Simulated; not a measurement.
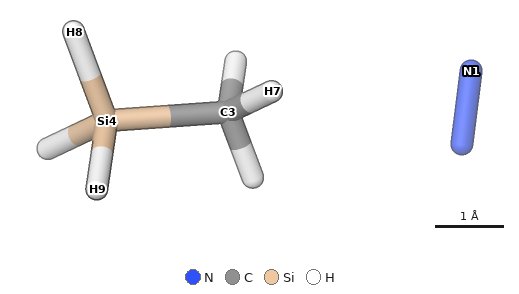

The input geometry (stick view, seen at a tilt; atoms are numbered from 1 in the order of the input). Bond lengths as drawn: C–H 1.09 Å, C–Si 1.87 Å, H–Si 1.49 Å and N–N 1.09 Å.

# Single-point calculation, with input and output: CH6N2Si

The run: single-point calculation of CH6N2Si. Method and program: RKS BLYP-D4/def2-TZVPPD.

The geometry is a complex of two molecules. The geometry comes from this level: PBE0-D4/def2-TZVP.

## Input file
```yaml
crystal:
  periodic: [false, false, false]
  atoms:
    - {symbol: N, position_ang: [-0.824037, -0.825020, -3.677489]}
    - {symbol: N, position_ang: [-0.121318, 0.005306, -3.737836]}
    - {symbol: C, position_ang: [-0.051430, -0.021802, -0.037601]}
    - {symbol: Si, position_ang: [0.270103, 0.213796, 1.790294]}
    - {symbol: H, position_ang: [0.136025, -1.056254, -0.333823]}
    - {symbol: H, position_ang: [0.597421, 0.625017, -0.632214]}
    - {symbol: H, position_ang: [-1.088188, 0.218852, -0.283014]}
    - {symbol: H, position_ang: [-0.615063, -0.668632, 2.597828]}
    - {symbol: H, position_ang: [0.013489, 1.623489, 2.191781]}
    - {symbol: H, position_ang: [1.682997, -0.114952, 2.121974]}
basis:
  gaussian: {orbitals: "def2-TZVPPD.json"}
hamiltonian: {xc: {name: BLYP}, dispersion: d4}
```

Launch command:
```bash
dft run in.yaml --threads 4 --pin off --events-out ev --progress --plain --max-ram 9574MiB
```

## What the program printed
```
Functional definition: BLYP
  name "BLYP"
  cite "Becke, Phys. Rev. A 38, 3098 (1988) doi:10.1103/PhysRevA.38.3098"
  cite "Lee, Yang & Parr, Phys. Rev. B 37, 785 (1988) doi:10.1103/PhysRevB.37.785"
  parameter beta = 0.0042
  parameter a = 0.04918
  parameter b = 0.132
  parameter c = 0.2533
  parameter d = 0.349
  exchange = b88_x(beta = beta)
  correlation = lyp_c(a = a, b = b, c = c, d = d)
1191 factors; their error is unknown
mean field evaluation 1: about -11982.2928 eV, gradient 7.1e1 eV
mean field evaluation 2: about -11967.9981 eV, gradient 9.2e1 eV
mean field evaluation 4: about -11993.5103 eV, gradient 4.6e0 eV
mean field evaluation 8: about -11993.5570 eV, gradient 1.4e-1 eV
mean field evaluation 16: about -11993.5229 eV, gradient 2.0e-4 eV
mean field -11993.52285833 eV, -440.7538355417 hartree, gradient 4.6e-5 eV, S^2 0.000000; 0 other end points of the search recorded, 0 dependent functions left out
reference -11993.52326897 eV, -440.7538506326 hartree; 20, 20 occupied and 241, 241 virtual orbitals, 1191 factors
Total energy: -11993.79014668 eV, -440.7636582075 hartree
```

## Results in brief

| quantity | value |
| --- | --- |
| outcome | converged |
| total energy | −11993.7901 eV |
| mean-field energy | −11993.5233 eV |
| dispersion energy | −0.2669 eV |
| SCF solution under orbital rotations | stable |
| hardware | 4 threads of Arm Neoverse V1, 23 GiB of memory available, shared host |
| wall time | 2 s (CPU time 7.2 s) |
| peak memory | 0.49 GiB |
